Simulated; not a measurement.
**Single-point calculation of SiBrF2 (charge +1)**

- system: SiBrF2, charge +1, multiplicity 7
- method: UHF/def2-TZVPD

Some settings of this run were made unusual or wrong on purpose. The geometry comes from this level: PBE0-D4/def2-TZVP.

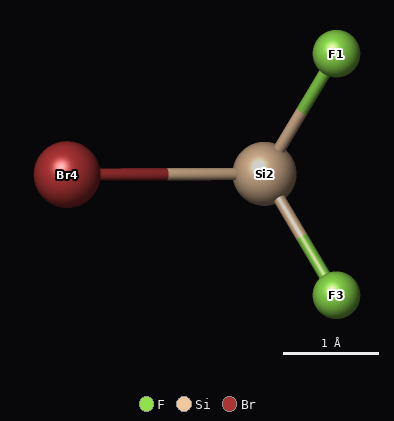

**Figure 1.** The input geometry (ball-and-stick view, seen on its broad side; atoms are numbered from 1 in the order of the input). Bond lengths as drawn: Br–Si 2.21 Å and F–Si 1.59 Å.

What the run reported:

| quantity | value |
| --- | --- |
| outcome | converged |
| total energy | −83251.3194 eV |
| ⟨S²⟩ | 12.018 |
| SCF solution under orbital rotations | stable |
| hardware | 4 threads of Intel Xeon, 15 GiB of memory available, shared host |
| wall time | 37 s (CPU time 2.1 min) |
| peak memory | 0.9 GiB |

What went wrong:

The input was spoiled on purpose: spin. The run converged all the same; its numbers are those of the faulty input and shouldn't be used.

The input:
```yaml
crystal:
  periodic: [false, false, false]
  atoms:
    - {symbol: F, position_ang: [1.361897, 0.144616, 0.763555]}
    - {symbol: Si, position_ang: [0.249170, -0.376864, -0.238523]}
    - {symbol: F, position_ang: [-0.805103, -1.179840, 0.632109]}
    - {symbol: Br, position_ang: [-0.750364, 1.351689, -1.177441]}
basis:
  gaussian: {orbitals: def2-TZVPD}
total_charge: 1
magnetization: {spin_polarized: true, initial_magnetization: 6}
hamiltonian: {xc: {name: HF}}
scf: {lower_state_search: full}
```

Command:
```bash
dft run in.yaml --threads 4 --pin off --events-out ev --progress --plain --max-ram 10444MiB
```

Log:
```
Functional definition: HF
  name "HF"
  cite "Fock, Z. Phys. 61, 126 (1930) doi:10.1007/BF01340294"
  parent pbe
  exchange = exact_x
  correlation = 0
1301 factors; their error is unknown
mean field evaluation 1: about -83232.4543 eV, gradient 5.3e1 eV
mean field evaluation 2: about -83182.9052 eV, gradient 1.1e2 eV
mean field evaluation 4: about -83247.3146 eV, gradient 6.0e0 eV
mean field evaluation 8: about -83247.9512 eV, gradient 1.4e0 eV
mean field evaluation 16: about -83249.4065 eV, gradient 4.8e-2 eV
mean field evaluation 32: about -83248.3549 eV, gradient 2.3e0 eV
mean field evaluation 64: about -83249.9295 eV, gradient 1.3e0 eV
mean field evaluation 96: about -83248.7061 eV, gradient 1.4e0 eV
mean field evaluation 128: about -83249.8644 eV, gradient 2.9e0 eV
mean field evaluation 160: about -83249.7737 eV, gradient 6.6e-1 eV
mean field evaluation 192: about -83248.3611 eV, gradient 7.0e0 eV
mean field evaluation 224: about -83246.9647 eV, gradient 1.8e0 eV
mean field evaluation 256: about -83247.6878 eV, gradient 3.4e0 eV
mean field evaluation 288: about -83251.2068 eV, gradient 3.3e-1 eV
mean field evaluation 320: about -83251.2107 eV, gradient 4.5e-2 eV
mean field evaluation 352: about -83251.1124 eV, gradient 7.0e-1 eV
mean field evaluation 384: about -83250.3683 eV, gradient 1.4e0 eV
mean field evaluation 416: about -83249.7470 eV, gradient 1.2e1 eV
mean field evaluation 448: about -83251.2600 eV, gradient 1.3e-1 eV
mean field evaluation 480: about -83247.5615 eV, gradient 9.1e0 eV
mean field evaluation 512: about -83249.7946 eV, gradient 1.8e1 eV
mean field evaluation 544: about -83243.1299 eV, gradient 2.4e1 eV
mean field evaluation 576: about -83250.0141 eV, gradient 5.6e-3 eV
mean field evaluation 608: about -83249.8188 eV, gradient 8.4e-1 eV
mean field evaluation 640: about -83249.8624 eV, gradient 2.9e-1 eV
mean field -83251.31943364 eV, -3059.4295594152 hartree, gradient 8.0e-6 eV, S^2 12.018262; 11 other end points of the search recorded, 0 dependent functions left out
reference -83251.31943364 eV, -3059.4295594152 hartree; 36, 30 occupied and 144, 150 virtual orbitals, 1301 factors
Total energy: -83251.31943364 eV, -3059.4295594152 hartree
```
